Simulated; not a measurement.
# Spectral function of monolayer Cu₂WS₄

A single sheet of Cu₂WS₄, cut from the crystal (space group P4̄2m), with relaxed atoms (a = 5.414 Å in the plane). On the left, the states along lines of the zone; on the right, cuts at fixed wave vector, each scaled to its own maximum. Taken from a PBEsol calculation by the program (a plane-wave cutoff of 420 eV and 6 × 6 × 1 k-points). Zero is the highest filled state on the path.

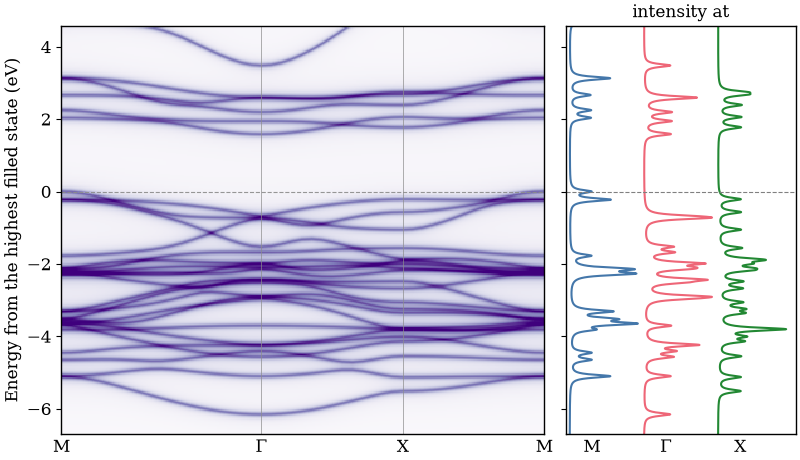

The highest filled state on the path lies at M, the lowest empty one at Γ: an indirect gap of 1.59 eV, with 1.99 eV for the smallest vertical step, at X. The curve at Γ has its uppermost filled peaks at −0.72 and −1.53 eV.

For this picture levels are drawn 100 meV wide (full width at half height), and joined by number between the computed points, so a crossing can look like a narrow gap; dark means much weight. Intensities here are pure spectral weight; light polarisation and matrix elements would change them. Photoemission itself sees only the part below zero. Whether Cu₂WS₄ takes this crystal structure at room conditions isn't tested here. Gaps from this functional are too small as a rule. Spin–orbit coupling is left out; with W it would split and shift some states.

Cost of the run (SCF, states at listed k-points, fields at the nuclei and DOS, PBEsol, Cu2WS4, 7 atoms, k-mesh 6×6×1, cutoff 420 eV): 26 s of wall time on 4 threads of Intel Xeon Platinum 8488C (Sapphire Rapids), shared host.
